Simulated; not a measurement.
**CH₆BNO: single points with varied inputs**

Aim: run CH₆BNO under a spread of inputs, and see what each costs and gives.

The runs use an electronic-structure code, Gaussian basis; the settings change from run to run.

**1. The geometry**

The structure was relaxed beforehand with PBE0-D4 in a triple-zeta def2 set.

SMILES `BOCN`, 10 atoms, charge 0, spin multiplicity 1.

Atoms are counted from 1 here; the program's logs count them from 0.

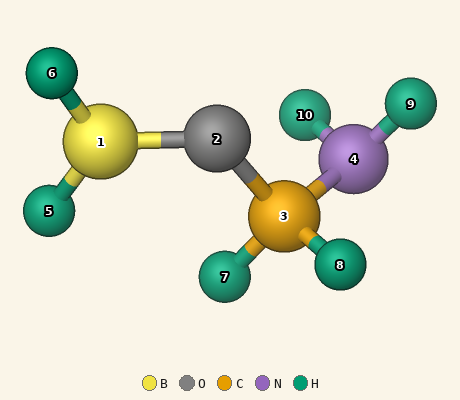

The geometry (boron yellow, oxygen grey, carbon amber, nitrogen purple, hydrogen teal); atoms are numbered from 1 in the order of the file.

**2. revPBE/aug-cc-pVTZ**

This run has coordinates scaled by 0.92, D3(BJ) with three-body dispersion.

Input file in.yaml:

```yaml
crystal:
  periodic: [false, false, false]
  atoms:
    - {symbol: B, position_ang: [-0.491680, 1.524955, 0.142820]}
    - {symbol: O, position_ang: [-0.131233, 0.461384, 0.648679]}
    - {symbol: C, position_ang: [-0.234686, -0.690353, 0.003085]}
    - {symbol: N, position_ang: [0.907419, -1.278918, -0.200670]}
    - {symbol: H, position_ang: [-0.918634, 1.538573, -0.879952]}
    - {symbol: H, position_ang: [-0.365705, 2.439738, 0.742994]}
    - {symbol: H, position_ang: [-0.694064, -0.522476, -0.876229]}
    - {symbol: H, position_ang: [-0.814118, -1.277872, 0.575491]}
    - {symbol: H, position_ang: [1.351587, -1.464176, 0.595207]}
    - {symbol: H, position_ang: [1.467657, -0.777958, -0.748757]}
basis:
  gaussian: {orbitals: aug-cc-pVTZ}
hamiltonian: {xc: {name: revPBE}, dispersion: d3bjatm}
```

On the command line:

```console
$ dft run in.yaml --threads 2 --pin off --events-out ev --progress --plain --max-ram 4352MiB
```

The log of the run:

```text
Functional definition: revPBE
  name "revPBE"
  cite "Zhang & Yang, Phys. Rev. Lett. 80, 890 (1998) doi:10.1103/PhysRevLett.80.890"
  cite "Perdew, Burke & Ernzerhof, Phys. Rev. Lett. 77, 3865 (1996) doi:10.1103/PhysRevLett.77.3865"
  parameter kappa = 1.245
  parameter beta = 0.06672455060314922
  exchange = pbe_x(kappa = kappa, mu = beta*pi^2/3)
  correlation = pbe_c(beta = beta)
1240 factors; their error is unknown
mean field evaluation 1: about -5332.8521 eV, gradient 8.5e1 eV
mean field evaluation 2: about -5281.9622 eV, gradient 1.7e2 eV
mean field evaluation 4: about -5346.3028 eV, gradient 1.7e1 eV
mean field evaluation 8: about -5346.8146 eV, gradient 2.5e-1 eV
mean field evaluation 16: about -5346.7750 eV, gradient 2.4e-4 eV
mean field -5346.77495402 eV, -196.4903553859 hartree, gradient 3.8e-5 eV, S^2 0.000000; 0 other end points of the search recorded, 0 dependent functions left out
reference -5346.77502638 eV, -196.4903580453 hartree; 16, 16 occupied and 306, 306 virtual orbitals, 1240 factors
Total energy: -5347.19325799 eV, -196.5057277732 hartree
```

Wall time 5.5 s (2 threads of Arm Neoverse V1, shared host); peak memory 0.42 GiB.

**3. B3LYP5/cc-pVDZ**

This run has a point charge of 1.00 e beside it, high accuracy, the search for lower states set to light.

Input file in.yaml:

```yaml
crystal:
  periodic: [false, false, false]
  atoms:
    - {symbol: B, position_ang: [-0.534435, 1.657560, 0.155239]}
    - {symbol: O, position_ang: [-0.142645, 0.501505, 0.705085]}
    - {symbol: C, position_ang: [-0.255093, -0.750384, 0.003353]}
    - {symbol: N, position_ang: [0.986325, -1.390128, -0.218120]}
    - {symbol: H, position_ang: [-0.998516, 1.672361, -0.956470]}
    - {symbol: H, position_ang: [-0.397505, 2.651890, 0.807603]}
    - {symbol: H, position_ang: [-0.754417, -0.567909, -0.952423]}
    - {symbol: H, position_ang: [-0.884911, -1.388991, 0.625534]}
    - {symbol: H, position_ang: [1.469116, -1.591496, 0.646964]}
    - {symbol: H, position_ang: [1.595279, -0.845606, -0.813866]}
basis:
  gaussian: {orbitals: cc-pVDZ, point_charges: [{charge: 1.00, position_ang: [4.778, 0.008, -0.934]}]}
hamiltonian: {xc: {name: B3LYP5}}
accuracy: high
scf: {lower_state_search: light}
output: {forces: true}
```

Same command.

The log of the run (excerpt; [...] marks lines left out):

```text
Functional definition: B3LYP5
  name "B3LYP5"
  cite "Stephens, Devlin, Chabalowski & Frisch, J. Phys. Chem. 98, 11623 (1994) doi:10.1021/j100096a001"
  cite "Becke, Phys. Rev. A 38, 3098 (1988) doi:10.1103/PhysRevA.38.3098"
  cite "Lee, Yang & Parr, Phys. Rev. B 37, 785 (1988) doi:10.1103/PhysRevB.37.785"
  cite "Vosko, Wilk & Nusair, Can. J. Phys. 58, 1200 (1980) doi:10.1139/p80-159"
[...]
2075 factors; integrals over basis functions are off by at most 3.5e-9 eV
[...]
mean field -5345.77750420 eV, -196.4536997811 hartree, gradient 3.7e-8 eV, S^2 0.000000; 0 other end points of the search recorded, 0 dependent functions left out
[...]
reference -5345.77754359 eV, -196.4537012289 hartree; 16, 16 occupied and 70, 70 virtual orbitals, 2075 factors
Total energy: -5345.77754359 eV, -196.4537012289 hartree
Atom 0 at    -0.534435     1.657560     0.155239 Å, force    -0.260018     0.339842    -0.145642 eV/Å
Atom 1 at    -0.142645     0.501505     0.705085 Å, force     0.359612    -0.169389     0.306953 eV/Å
Atom 2 at    -0.255093    -0.750384     0.003353 Å, force    -0.378508     0.174341     0.009708 eV/Å
Atom 3 at     0.986325    -1.390128    -0.218120 Å, force     0.146131    -0.574844    -0.182941 eV/Å
Atom 4 at    -0.998516     1.672361    -0.956470 Å, force    -0.032392     0.015205    -0.178342 eV/Å
Atom 5 at    -0.397505     2.651890     0.807603 Å, force     0.081412     0.148844     0.128835 eV/Å
Atom 6 at    -0.754417    -0.567909    -0.952423 Å, force    -0.136448    -0.000250    -0.257464 eV/Å
Atom 7 at    -0.884911    -1.388991     0.625534 Å, force    -0.128462    -0.218473     0.146651 eV/Å
Atom 8 at     1.469116    -1.591496     0.646964 Å, force     0.153265    -0.074742     0.420665 eV/Å
Atom 9 at     1.595279    -0.845606    -0.813866 Å, force     0.143458     0.337731    -0.247194 eV/Å
Dipole moment:    -0.052674    -0.170395    -0.003653 e Å
```

Run time: 5 s. Hardware: 2 threads of Arm Neoverse V1, shared host; peak memory 0.27 GiB.

Largest force 0.621 eV/Å, dipole 0.86 D.

**4. wPBEh/6-31++G****

Set apart from the defaults: unrestricted orbitals, atoms shaken by 0.15 Å.

Input file in.yaml:

```yaml
crystal:
  periodic: [false, false, false]
  atoms:
    - {symbol: B, position_ang: [-0.273350, 1.415904, 0.042601]}
    - {symbol: O, position_ang: [-0.242919, 0.546016, 0.531464]}
    - {symbol: C, position_ang: [-0.234807, -0.811754, 0.162772]}
    - {symbol: N, position_ang: [1.021552, -1.497436, -0.074422]}
    - {symbol: H, position_ang: [-0.848066, 1.653161, -1.002185]}
    - {symbol: H, position_ang: [-0.503188, 2.494488, 0.593401]}
    - {symbol: H, position_ang: [-0.734460, -0.661106, -0.947132]}
    - {symbol: H, position_ang: [-0.742320, -1.473538, 0.882462]}
    - {symbol: H, position_ang: [1.443477, -1.616568, 0.581898]}
    - {symbol: H, position_ang: [1.258992, -0.736345, -0.580194]}
basis:
  gaussian: {orbitals: "6-31++G**"}
magnetization: {spin_polarized: true, initial_magnetization: 0}
hamiltonian: {xc: {name: wPBEh}}
```

Launched as before.

The log of the run (excerpt; [...] marks lines left out):

```text
Functional definition: wPBEh
  name "wPBEh"
  cite "Heyd, Scuseria & Ernzerhof, J. Chem. Phys. 118, 8207 (2003) doi:10.1063/1.1564060"
  cite "Krukau, Vydrov, Izmaylov & Scuseria, J. Chem. Phys. 125, 224106 (2006) doi:10.1063/1.2404663"
  cite "Heyd & Scuseria, J. Chem. Phys. 120, 7274 (2004) doi:10.1063/1.1668634"
  cite "Ernzerhof & Perdew, J. Chem. Phys. 109, 3313 (1998) doi:10.1063/1.476928"
  cite "Perdew, Burke & Ernzerhof, Phys. Rev. Lett. 77, 3865 (1996) doi:10.1103/PhysRevLett.77.3865"
  parent pbe
[...]
1112 factors; their error is unknown
125 factors; integrals over basis functions are off by at most 8.1e-7 eV
[...]
mean field -5333.72304824 eV, -196.0107066956 hartree, gradient 9.0e-6 eV, S^2 0.000000; 0 other end points of the search recorded, 0 dependent functions left out
reference -5333.72313050 eV, -196.0107097185 hartree; 16, 16 occupied and 96, 96 virtual orbitals, 1112 factors
Total energy: -5333.72313050 eV, -196.0107097185 hartree
```

Wall time 3.6 s (2 threads of Arm Neoverse V1, shared host); peak memory 0.27 GiB.

⟨S²⟩ 0.000.

**5. PBE0/def2-SVPD**

This run has D4 dispersion.

Input file in.yaml:

```yaml
crystal:
  periodic: [false, false, false]
  atoms:
    - {symbol: B, position_ang: [-0.534435, 1.657560, 0.155239]}
    - {symbol: O, position_ang: [-0.142645, 0.501505, 0.705085]}
    - {symbol: C, position_ang: [-0.255093, -0.750384, 0.003353]}
    - {symbol: N, position_ang: [0.986325, -1.390128, -0.218120]}
    - {symbol: H, position_ang: [-0.998516, 1.672361, -0.956470]}
    - {symbol: H, position_ang: [-0.397505, 2.651890, 0.807603]}
    - {symbol: H, position_ang: [-0.754417, -0.567909, -0.952423]}
    - {symbol: H, position_ang: [-0.884911, -1.388991, 0.625534]}
    - {symbol: H, position_ang: [1.469116, -1.591496, 0.646964]}
    - {symbol: H, position_ang: [1.595279, -0.845606, -0.813866]}
basis:
  gaussian: {orbitals: def2-SVPD}
hamiltonian: {xc: {name: PBE0}, dispersion: d4}
```

The command is unchanged.

The log of the run:

```text
Functional definition: PBE0
  name "PBE0"
  cite "Adamo & Barone, J. Chem. Phys. 110, 6158 (1999) doi:10.1063/1.478522"
  cite "Perdew, Burke & Ernzerhof, Phys. Rev. Lett. 77, 3865 (1996) doi:10.1103/PhysRevLett.77.3865"
  parent pbe
  parameter a = 0.25
  parameter kappa = 0.804
  parameter beta = 0.06672455060314922
  exchange = (1 - a)*pbe_x(kappa = kappa, mu = beta*pi^2/3) + a*exact_x
  correlation = pbe_c(beta = beta)
1072 factors; their error is unknown
mean field evaluation 1: about -5333.5919 eV, gradient 5.2e1 eV
mean field evaluation 2: about -5327.5811 eV, gradient 7.6e1 eV
mean field evaluation 4: about -5338.9168 eV, gradient 4.1e0 eV
mean field evaluation 8: about -5338.9493 eV, gradient 1.7e-2 eV
mean field evaluation 16: about -5338.9342 eV, gradient 1.1e-5 eV
mean field -5338.93422618 eV, -196.2022139523 hartree, gradient 1.1e-5 eV, S^2 0.000000; 0 other end points of the search recorded, 0 dependent functions left out
reference -5338.93425712 eV, -196.2022150895 hartree; 16, 16 occupied and 115, 115 virtual orbitals, 1072 factors
Total energy: -5339.04647571 eV, -196.2063390466 hartree
```

Run time: 1.7 s. Hardware: 2 threads of Arm Neoverse V1, shared host.

**6. PBE/def2-TZVPD**

Set apart from the defaults: unrestricted orbitals, relativity set to none.

in.yaml, as its differences from that of step 5:

```diff
@@ -14,3 +14,5 @@
 basis:
-  gaussian: {orbitals: def2-SVPD}
-hamiltonian: {xc: {name: PBE0}, dispersion: d4}
+  gaussian: {orbitals: def2-TZVPD}
+magnetization: {spin_polarized: true, initial_magnetization: 0}
+hamiltonian: {xc: {name: PBE}, pseudopotentials: {relativity: none}}
+output: {forces: true}
```

Launched as before.

The log of the run (excerpt; [...] marks lines left out):

```text
Functional definition: PBE
  name "PBE"
  cite "Perdew, Burke & Ernzerhof, Phys. Rev. Lett. 77, 3865 (1996) doi:10.1103/PhysRevLett.77.3865"
  parent pbe
[...]
1008 factors; their error is unknown
[...]
mean field -5344.17394302 eV, -196.3947699948 hartree, gradient 3.5e-5 eV, S^2 0.000000; 0 other end points of the search recorded, 0 dependent functions left out
[...]
reference -5344.17399656 eV, -196.3947719622 hartree; 16, 16 occupied and 189, 189 virtual orbitals, 1008 factors
Total energy: -5344.17399656 eV, -196.3947719622 hartree
Atom 0 at    -0.534435     1.657560     0.155239 Å, force    -0.125708     0.367548    -0.154535 eV/Å
Atom 1 at    -0.142645     0.501505     0.705085 Å, force     0.160048     0.142748     0.533090 eV/Å
Atom 2 at    -0.255093    -0.750384     0.003353 Å, force    -0.086389    -0.295681    -0.175120 eV/Å
Atom 3 at     0.986325    -1.390128    -0.218120 Å, force    -0.093478    -0.298578    -0.152583 eV/Å
Atom 4 at    -0.998516     1.672361    -0.956470 Å, force    -0.060574    -0.001609    -0.140208 eV/Å
Atom 5 at    -0.397505     2.651890     0.807603 Å, force     0.026407     0.119342     0.089214 eV/Å
Atom 6 at    -0.754417    -0.567909    -0.952423 Å, force    -0.131213     0.038864    -0.243159 eV/Å
Atom 7 at    -0.884911    -1.388991     0.625534 Å, force    -0.160429    -0.156722     0.157558 eV/Å
Atom 8 at     1.469116    -1.591496     0.646964 Å, force     0.212680    -0.108870     0.330246 eV/Å
Atom 9 at     1.595279    -0.845606    -0.813866 Å, force     0.258656     0.192956    -0.244502 eV/Å
Dipole moment:     0.114599    -0.165383    -0.045545 e Å
```

Run time: 6.5 s. Hardware: 2 threads of Arm Neoverse V1, shared host; peak memory 0.26 GiB.

Largest force 0.575 eV/Å, dipole 0.99 D, ⟨S²⟩ 0.000.

(Part 1 of 2 ends here.)
